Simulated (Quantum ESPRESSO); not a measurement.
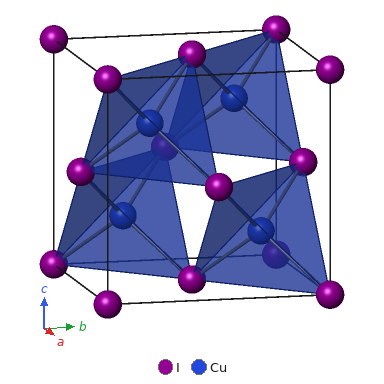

System: CuI, space group F-43m (No. 216). The picture shows the conventional cell.

Starting cell:
```
I Cu
1.0
     0.00000    3.03150    3.03150
     3.03150    0.00000    3.03150
     3.03150    3.03150    0.00000
I Cu
1 1
Direct
  0.00000 0.00000 0.00000
  0.75000 0.75000 0.75000
```

Method: plane-wave DFT, no spin polarisation; energies at scaled volumes of the given cell, shape and fractions fixed, counted from the fit's minimum, third-order Birch-Murnaghan fit (Quantum ESPRESSO 7.5). Level: r2SCAN.

k mesh 4×4×4; occupations Fermi–Dirac; smearing width 0.05 eV; potentials SG15 PBE 1.2; wave cutoff 1197 eV; density cutoff 4789 eV.

What does the calculation give for the energy against volume? The volume takes the values 26.19, 26.75, 27.30, 27.86, 28.42, 28.97, 29.53 Å³/atom.

A third-order Birch–Murnaghan fit gives V0 = 27.79 Å³/atom, B0 = 41 GPa and B′ = 5.1. The energy is 13.27 meV/atom at volume 26.19 Å³/atom and 12.37 meV/atom at 29.53 Å³/atom; the lowest computed point is at volume 27.86 Å³/atom (0.03 meV/atom), in a single well.

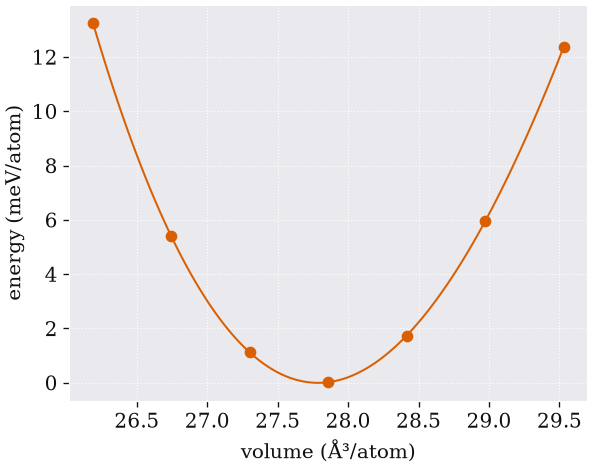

Keep in mind: coarse k mesh; potentials made for another functional.

The r2SCAN equation of state behind this (2 atoms in its input) took 15 min of wall time on 4 MPI ranks of AMD EPYC 7R43 (Zen 3). The command was `OMP_NUM_THREADS=1 mpirun -n 4 pw.x -nk 2 -in pw.in > pw.out`. The host was shared with other jobs, which can slow a run.
